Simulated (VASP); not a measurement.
# Electronic density of states of PdGe

PdGe, orthorhombic, space group Pnma (No. 62); a = 5.799 Å, b = 3.544 Å and c = 6.278 Å. Computed with r²SCAN in VASP (a plane-wave cutoff of 450 eV and 8 × 13 × 8 k-points). The cell was relaxed with r²SCAN. Zero is the Fermi level.

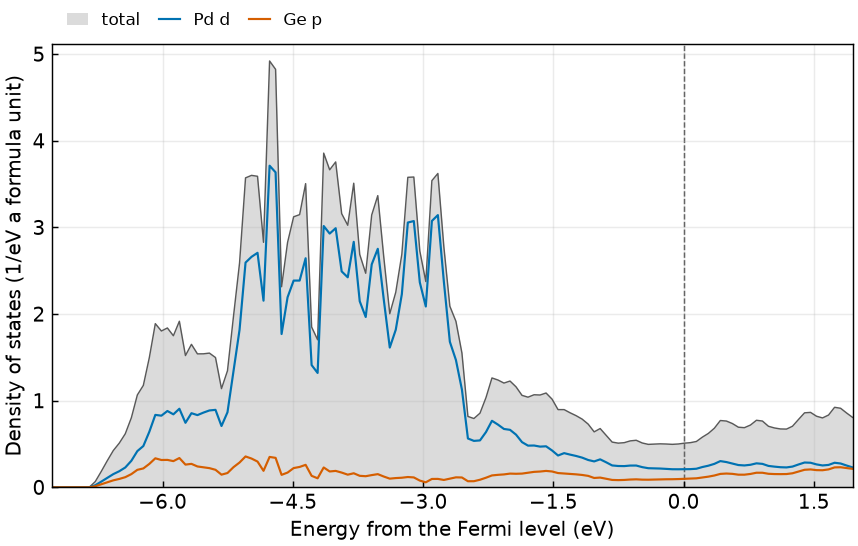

At the Fermi level there are 0.51 states per eV and formula unit. Free of electron–phonon enhancement, the electronic heat capacity that goes with it has γ = 1.2 mJ/(mol K²). The filled states reach without a break from zero down to about −6.8 eV and hold 12 electrons a formula unit; taken together they are mostly Pd d (about 70 %). The run's other 12 electrons a formula unit lie deeper. The curves by orbital and the shares of the total count only what lies inside spheres round the atoms; the rest lies between them. The run leaves out spin–orbit coupling, which splits some of these states by up to a few tenths of an eV.

Run time: 19 min on 2 MPI ranks of Intel Xeon 6975P-C (Granite Rapids), shared host (VASP, SCF and DOS, r2SCAN, GePd, 8 atoms, k-mesh 8×13×8, cutoff 450 eV).
